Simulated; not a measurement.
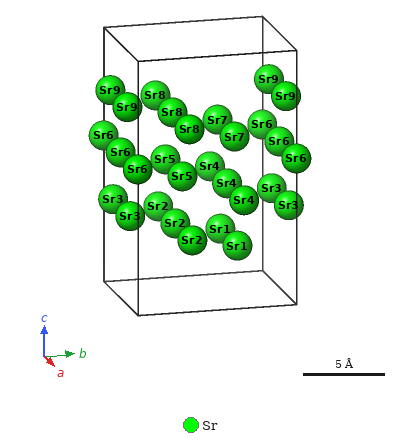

Fig. 1: The structure (spheres-only view of the 2 × 1 repeat of the cell, with the vacuum cut short, seen slightly off an axis; atoms are numbered from 1 in the order of the input).

# Single-point calculation, with input and output: Sr

Sr (slab, 9 atoms in the cell), computed with DFT, PBEsol, plane waves, PAW, no spin polarisation.

The structure derives from an entry of the Crystallography Open Database. Figures and captions count atoms from 1; the log counts them from 0 in places.

The input:
```yaml
crystal:
  lattice:
    - [4.1831297288, 0.0, 0.0]
    - [0.0, 10.2465333634, 0.0]
    - [0.0, 0.0, 24.6605242999]
  atoms:
    - { symbol: Sr, position: [0.5, 0.6800604999, 0.3082257484] }
    - { symbol: Sr, position: [0.0, 0.3422359341, 0.3540364372] }
    - { symbol: Sr, position: [0.5, 0.0042245957, 0.4049810932] }
    - { symbol: Sr, position: [0.0, 0.6687892972, 0.44981327] }
    - { symbol: Sr, position: [0.5, 0.3333335631, 0.4999999517] }
    - { symbol: Sr, position: [0.0, -0.0021229209, 0.5501868374] }
    - { symbol: Sr, position: [0.5, 0.6624424315, 0.5950186634] }
    - { symbol: Sr, position: [0.0, 0.3244305498, 0.6459636674] }
    - { symbol: Sr, position: [0.5, -0.0133939506, 0.6917743313] }
basis:
  ecutwfc: 420
  xc_grid: 4
  ecutrho_ratio: 4
kpoints:
  mp_grid: { grid: [8, 4, 1] }
hamiltonian:
  xc: pbesol
scf:
  occupations: { method: cold, width: 0.15 }
output:
  forces: true
  eigenvalues: true
efield:
  axis: 3
  dipole_correction: true
  ramp_width: 0.04
```

Machine: 1 thread of an Arm (aarch64) CPU, shared host.

Launch command:
```bash
dft run input.yaml --threads 1 --pin off --max-ram 3072MiB --backend cpu --events-out ev --progress --plain --runs-dir out
```

What the program printed:
```
Engine: dft, aarch64-unknown-linux-gnu
Pseudopotentials: kind: paw
Pseudopotential: Sr, paw, valence charge 10, recommended cutoff 420 eV (normal), Sr.paw
Functional definition: PBEsol
  exchange = pbesol_x
  correlation = pbesol_c
Crystal: 9 atoms, lattice volume = 1057.014 Å³
Basis set: ecut = 420 eV, 20517 PW (Γ), exchange–correlation on 120×288×720 points (64 copies of the dense FFT grid, shifted against one another)
Bands: 54, of which v1, the nominal top of the filled ones, is band 45 counted from 1 (44 counted from 0)
Symmetry: 2 space group operations
k-points: 15 of 32 (time reversal used)
Non-local potential: Sr, projectors of the file, l = 0: 3, l = 1: 2, l = 2: 2
PAW form: soft (Blöchl's): semilocal exchange-correlation on the pseudo side does not see the compensation charge
PAW frozen core: Sr, regenerated for the run's functional, and the local potential with it (the file was generated under x = pbe(κ = 0.804, μ = 0.2195149727645171), c = pbe(β = 0.06672455060314922))
PAW one-centre angular grid: Sr, 110 points (default); XC on 64 Gauss nodes
Initial density: superposition of atomic densities (neutral atoms: chi_scale 0, normalization atom), corrected by the library's trained network
Initial wavefunctions: pseudopotential atomic-orbital guess
Functional: x = pbesol(κ = 0.804, μ = 0.12345679012345678), c = pbesol(β = 0.046)
SCF iter   1: F=—  HF=-31427.611901 eV  |F-HF|=—  |Δ(HF+E_count)|=         —  Δρ=2.24e-3  dr2=1.17e0  ethr=1.77e-3  p=0.000 e·Å  D=7.01e-8 V/Å  ΔV_dip=-0.00 eV  dr2_dipole=7.63e-9  V_vac-E_F(+/−)=2.39/2.39 eV  ⟨swp⟩=14.7  Hψ=4904  notcnv=0
efield: sawtooth ramp at fractional position 0.9800 (placed from the atoms, in the widest stretch of the axis that holds none; the zero of the levels goes with the place), width 0.0400; the density the first Hamiltonian is built on has a dipole p = 0.000 e·Å; the dipole correction subtracts the counter field D = 7.01e-8 V/Å, which shifts the + side's vacuum level by -0.00 eV against the − side's; the planar-averaged density in the ramp window peaks in size at 3.2e-6 e/Å³
preconditioner: auto → LDOS  [metal: Δε(μ)=0.029 eV  Ē_g=1.690 eV  σ=0.150 eV  W_gap=0.13  n_scr=104 (ndim 8)  ℏωp=4.8 eV  f_vac=0.469  D(μ)=9.88/eV (n_scr^D=34)  β→1.0]
SCF iter   2: F=—  HF=-31427.552796 eV  |F-HF|=—  |Δ(HF+E_count)|=   5.91e-2  S|Δr|=    0.00e0  Δρ=9.53e-4  dr2=9.65e-2  ethr=1.30e-3  p=0.000 e·Å  D=1.59e-6 V/Å  ΔV_dip=-0.00 eV  dr2_dipole=6.79e-10  V_vac-E_F(+/−)=2.55/2.55 eV  ⟨swp⟩=3.3  Hψ=1046  notcnv=0
SCF iter   3: F=—  HF=-31427.551236 eV  |F-HF|=—  |Δ(HF+E_count)|=   1.56e-3  S|Δr|=    0.00e0  Δρ=2.59e-4  dr2=1.78e-3  ethr=1.07e-4  p=0.000 e·Å  D=1.64e-6 V/Å  ΔV_dip=-0.00 eV  dr2_dipole=1.78e-8  V_vac-E_F(+/−)=2.52/2.52 eV  ⟨swp⟩=2.5  Hψ=936  notcnv=0
SCF iter   4: F=—  HF=-31427.551865 eV  |F-HF|=—  |Δ(HF+E_count)|=   6.29e-4  S|Δr|=    0.00e0  Δρ=1.09e-4  dr2=7.27e-4  ethr=1.98e-6  p=0.000 e·Å  D=2.30e-6 V/Å  ΔV_dip=-0.00 eV  dr2_dipole=8.21e-9  V_vac-E_F(+/−)=2.51/2.51 eV  ⟨swp⟩=3.2  Hψ=1434  notcnv=0
SCF iter   5: F=—  HF=-31427.551824 eV  |F-HF|=—  |Δ(HF+E_count)|=   4.06e-5  S|Δr|=    0.00e0  Δρ=3.95e-5  dr2=7.19e-5  ethr=8.08e-7  p=-0.000 e·Å  D=-5.47e-7 V/Å  ΔV_dip=0.00 eV  dr2_dipole=3.69e-9  V_vac-E_F(+/−)=2.51/2.51 eV  ⟨swp⟩=2.0  Hψ=959  notcnv=0
SCF iter   6: F=—  HF=-31427.552164 eV  |F-HF|=—  |Δ(HF+E_count)|=   3.40e-4  S|Δr|=    0.00e0  Δρ=1.43e-5  dr2=8.48e-6  ethr=7.99e-8  p=0.000 e·Å  D=9.76e-8 V/Å  ΔV_dip=-0.00 eV  dr2_dipole=2.45e-10  V_vac-E_F(+/−)=2.51/2.51 eV  ⟨swp⟩=3.1  Hψ=1437  notcnv=0
SCF iter   7: F=—  HF=-31427.552164 eV  |F-HF|=—  |Δ(HF+E_count)|=   9.62e-8  S|Δr|=    0.00e0  Δρ=5.06e-6  dr2=2.59e-6  ethr=9.42e-9  p=-0.000 e·Å  D=-3.91e-8 V/Å  ΔV_dip=0.00 eV  dr2_dipole=2.97e-13  V_vac-E_F(+/−)=2.51/2.51 eV  ⟨swp⟩=2.7  Hψ=1378  notcnv=0
SCF iter   8: F=-31427.552164 eV  HF=-31427.552164 eV  |F-HF|=3.28e-8  |Δ(HF+E_count)|=   9.70e-8  S|Δr|=    0.00e0  Δρ=1.50e-6  dr2=7.87e-8  ethr=1.11e-10  p=0.000 e·Å  D=2.99e-8 V/Å  ΔV_dip=-0.00 eV  dr2_dipole=8.40e-15  V_vac-E_F(+/−)=2.51/2.51 eV  ⟨swp⟩=13.7  Hψ=5168  notcnv=0
SCF 1 converged in 8 iterations: F = -31427.552164 eV  dr2 = 7.87e-8
  greatest PAW one-centre occupation: 0.988 electrons in one spin orbital (limit 2), on the Sr atom at site 0 (counted from 0), in its partial waves of l = 0
```

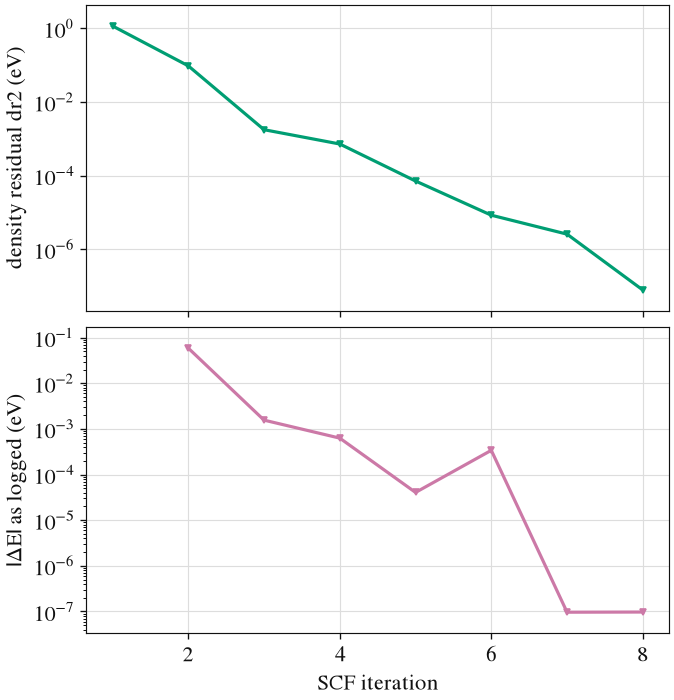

Fig. 2: Convergence of the self-consistent field: density residual dr2 and size of the energy change against the SCF iteration. The residual falls at every step.

```
SCF converged after 8 iterations
Stability not checked: this state was not tested for a lower state beside it, because cold or Methfessel-Paxton smearing, or corrected tetrahedra, fill the levels in a way that the test cannot read (fill_not_monotonic; see scf.lower_state_search)
Free energy (F): -31427.552164 eV
Harris-Foulkes:  -31427.552164 eV  (|F-HF|=3.28e-8)
Internal energy: -31427.544342 eV  (E = F + TS)
E sigma→0 (E₀):  -31427.549557 eV
Entropy (-TS):   -0.007822 eV (-0.869 meV/atom)
Fermi energy:    1.096811 eV
Step filling:    the computed levels leave a gap of 0.0180 eV = 0.1 smearing widths at the electron count; against every level under it full and every level over it empty, smearing changes F+E_penalty+E_count by -3.845 meV and its σ→0 estimate by -1.237 meV
Dipole field:    D = 0.000000 V/Å  (p = 0.000000 e·Å, saw-weighted, corrected)
Work function:   Φ+ = 2.5065 eV   Φ− = 2.5066 eV
Levels:          The Fermi level and band energies are counted from a zero that moves with the ramp; work functions are not
--- Per-component energies (eV) ---
  E_band       = -1590.993889
  E_kinetic    = 2171.222988
  E_local      = -29504.933167  (includes V_loc(G=0)·N_el)
  E_nonlocal   = 1840.341649
  E_hartree    = 12851.186954
  E_xc         = -1522.948772
  E_vxc        = -1424.389484  (∫ρ·V_xc dr)
  E_paw        = -23801.361876  (= ΣΔE_a)
  E_vpaw       = -375.620754  (= ΣTr[D̂ρ^β])
  E_aug_tail   = -0.000013  (compensation charges beyond the density's cutoff)
  E_efield     = 0.000000  (sawtooth field / dipole correction)
  E_vefield    = 0.000000  (∫n·V_field dr)
  E_ewald      = 6537.738767
  E_core_change = 1.209127  (= ΣΔE_core)
  E_smearing   = -0.007822  (= −TS)
  E_closure    = -0.000000  (closes the sum)
  Σ components = -31427.552164   (vs F -31427.552164, Δ=0.00e0)
--- Forces (eV/Å), atoms counted from 1 ---
  atom   1  Sr    -0.00000000    -0.00283350    -0.01273428
  atom   2  Sr    -0.00000000     0.00356601    -0.00530391
  atom   3  Sr     0.00000000     0.00148128     0.00513358
  atom   4  Sr     0.00000000     0.00396995     0.01035335
  atom   5  Sr    -0.00000000    -0.00000660     0.00000375
  atom   6  Sr    -0.00000000    -0.00395765    -0.01036544
  atom   7  Sr    -0.00000000    -0.00149136    -0.00512119
  atom   8  Sr     0.00000000    -0.00355994     0.00529875
  atom   9  Sr     0.00000000     0.00283193     0.01273600
  max |Σ_I F_I| component: 6.13e-7 eV/Å
--- Band table (eV; the first three rows and the last of 15) ---
  k-point 0: bands = ["-35.9809", "-35.9809", "-35.6952", "-35.6952", "-35.5155", "-35.5153", "-35.2739", "-35.1948", "-35.1920", "-18.0212", "-18.0209", "-17.9787", "-17.9786", "-17.8648", "-17.8647", "-17.7617", "-17.7533", "-17.6762", "-17.6732", "-17.5978", "-17.5970", "-17.5693", "-17.5662", "-17.5012", "-17.5012", "-17.4354", "-17.4334", "-17.3136", "-17.2847", "-17.2399", "-17.2122", "-17.2029", "-17.1999", "-17.1565", "-17.1321", "-17.1309", "-2.4412", "-1.7589", "-0.8582", "-0.8138", "-0.8041", "-0.2621", "-0.0759", "0.0613", "0.2784", "1.1786", "1.3011", "1.4320", "1.4489", "1.5067", "1.7510", "1.7806", "1.9265", "2.0021"]
  k-point 1: bands = ["-35.9809", "-35.9809", "-35.6952", "-35.6952", "-35.5155", "-35.5153", "-35.2739", "-35.1949", "-35.1918", "-18.0211", "-18.0208", "-17.9791", "-17.9790", "-17.8647", "-17.8647", "-17.7617", "-17.7531", "-17.6763", "-17.6730", "-17.5978", "-17.5971", "-17.5694", "-17.5648", "-17.5060", "-17.4980", "-17.4354", "-17.4335", "-17.3110", "-17.2864", "-17.2379", "-17.2123", "-17.2072", "-17.1917", "-17.1630", "-17.1338", "-17.1292", "-2.3263", "-1.6852", "-1.4224", "-0.9659", "-0.5532", "-0.1889", "-0.1683", "0.3620", "0.4947", "1.1793", "1.2913", "1.3779", "1.4292", "1.4611", "1.5885", "1.7716", "1.9388", "1.9722"]
  k-point 2: bands = ["-35.9809", "-35.9809", "-35.6952", "-35.6952", "-35.5155", "-35.5154", "-35.2739", "-35.1950", "-35.1917", "-18.0210", "-18.0207", "-17.9794", "-17.9793", "-17.8647", "-17.8647", "-17.7618", "-17.7530", "-17.6764", "-17.6728", "-17.5978", "-17.5971", "-17.5696", "-17.5634", "-17.5084", "-17.4969", "-17.4353", "-17.4335", "-17.3095", "-17.2868", "-17.2355", "-17.2123", "-17.2095", "-17.1806", "-17.1748", "-17.1347", "-17.1282", "-2.0041", "-1.9894", "-1.3598", "-1.3267", "-0.4920", "-0.3868", "0.1381", "0.4917", "0.8189", "1.1387", "1.1951", "1.2195", "1.4257", "1.4363", "1.6289", "1.6393", "1.9892", "2.0141"]
  k-point 14: bands = ["-35.9748", "-35.9748", "-35.6890", "-35.6890", "-35.5092", "-35.5092", "-35.2675", "-35.1888", "-35.1857", "-18.0058", "-18.0057", "-17.9935", "-17.9934", "-17.9635", "-17.9635", "-17.7445", "-17.7404", "-17.7286", "-17.7238", "-17.6612", "-17.6593", "-17.5613", "-17.5596", "-17.5563", "-17.5464", "-17.4950", "-17.4872", "-17.3438", "-17.3019", "-17.2770", "-17.2534", "-17.2320", "-17.2213", "-17.1987", "-17.1964", "-17.1644", "-0.0731", "-0.0442", "0.0889", "0.1520", "0.3047", "0.4278", "0.6196", "0.8887", "1.1207", "1.2705", "1.3713", "1.4370", "1.4561", "1.4898", "1.5258", "1.5601", "1.6269", "1.6769"]
```

Summary:

```csv
quantity,value
outcome,converged
electrons treated,90
free energy,−31427.5522 eV
Fermi energy,1.097 eV
gap on the k-point mesh,none (metallic)
largest force (length of the vector),0.013 eV/Å
wall time,96 s
peak memory,1.8 GiB
```

Settings chosen away from the usual ones: basis.xc_grid set to 4; scf.occupations.method set to cold (from gaussian); scf.occupations.width set to 0.15 (from 0.1); basis.ecutrho_ratio set to 4.
